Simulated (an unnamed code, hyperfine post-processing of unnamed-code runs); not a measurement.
# Reading the 7Li spectrum of LiFeSiO4

Calculated values: DFT, PBEsol+U, plane-wave PAW, default files (PAW set soft_2), collinear spin, scalar-relativistic (unnamed code), contact and point-dipole shifts scaled to 320 K with Θ = 0 K (a pure Curie law); spin-only moments, above the ordering temperature.

```
Fe Si O Li
1.0
     9.07896    0.00000    0.00000
     0.00000    4.53948    0.00000
    -2.26974   -2.26974    4.29997
Fe Si O Li
2 2 8 2
Direct
  0.00000 0.00000 0.00000
  0.50000 0.00000 0.00000
  0.12500 0.75000 0.50000
  0.62500 0.75000 0.50000
  0.05856 0.67795 0.71531
  0.55856 0.67795 0.71531
  0.48132 0.88287 0.28469
  0.98132 0.88287 0.28469
  0.29909 0.03736 0.71531
  0.79909 0.03736 0.71531
  0.16102 0.40182 0.28469
  0.66102 0.40182 0.28469
  0.37500 0.25000 0.50000
  0.87500 0.25000 0.50000
```

7Li MAS at 7.05 T (116.7 MHz), 40 kHz, 320 K; contact and dipolar shift alone, no orbital or quadrupolar part; lines under 1.5 % of the strongest are left out. NMR lines, with heights relative to the strongest:

| position (ppm) | intensity |
| --- | --- |
| -745.9 | 1.9 |
| -403.1 | 15 |
| -60.2 | 98 |
| 282.7 | 100 |
| 625.5 | 38 |
| 968.4 | 33 |
| 1311.2 | 6.9 |
| 1654.1 | 1.7 |

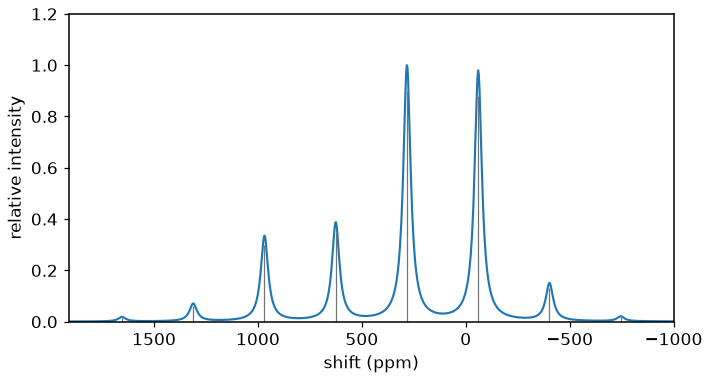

The NMR spectrum, broadened with Lorentzians of width 43 ppm; bars mark the lines.

**Question.** Which lines are isotropic ones rather than spinning sidebands, and which Li atoms give them?

Sidebands are spaced by 343 ppm (the spinning rate over the resonance of 116.7 MHz). An isotropic line need not be the tallest: it is the area-weighted centre of its own family of sidebands, and the one that stays put when the rate is changed. Isotropic shifts: 283 ppm for atom 13 and the 1 atom equivalent to it (4 Fe through links of 104° (4)), reduced anisotropy 944 ppm.

Cost of the run (unnamed code, SCF and fields at the nuclei, PBEsol+U, spin-polarised, LiFeSiO4, 14 atoms, k-mesh 3×6×6, cutoff 420 eV): 56 s of wall time on 4 threads of Arm Neoverse V2, shared host.

[Logs are printed without paths, hosts, clocks, repeated set-up lines and the standing remarks that a program may print on its own settings, such as how far it seeks lower states.]

[Hosts, paths, dates, database ids (printed as entryN), source tags and the programs' standing remarks are cut or masked in the printed files.]
